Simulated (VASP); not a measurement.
# Electronic density of states of PbF₂

Fluorocronite (PbF₂) in the cubic space group Fm3̄m, a = 5.923 Å. Computed with AM05 in VASP (12 × 12 × 12 k-points). The cell was relaxed with AM05. Zero is the top of the valence band.

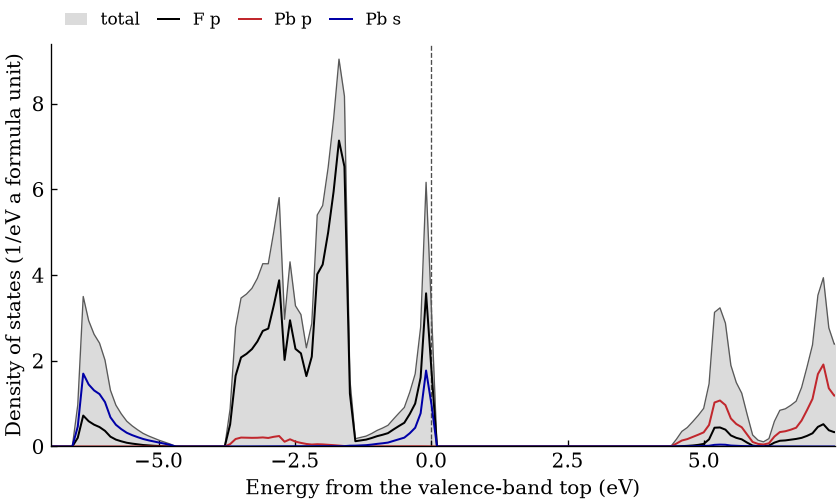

**How wide is the gap?** 4.40 eV.

**What is the uppermost eV of filled states made of?** Mostly F p (about 60 %), then Pb s (25 %).

**And the first eV of empty states?** Mainly Pb p (about 35 %).

Gaps from AM05 tend to be too small. The curves by orbital and the shares of the total count only what lies inside spheres round the atoms; the rest lies between them. No spin–orbit coupling is included, which for Pb changes the states noticeably. PbF₂ is reported in other crystal structures too.

Measured cost: 17 s on 2 MPI ranks of Intel Xeon 6975P-C (Granite Rapids), shared host (VASP, SCF and DOS, AM05, PbF2, 3 atoms, k-mesh 12×12×12, cutoff 520 eV).
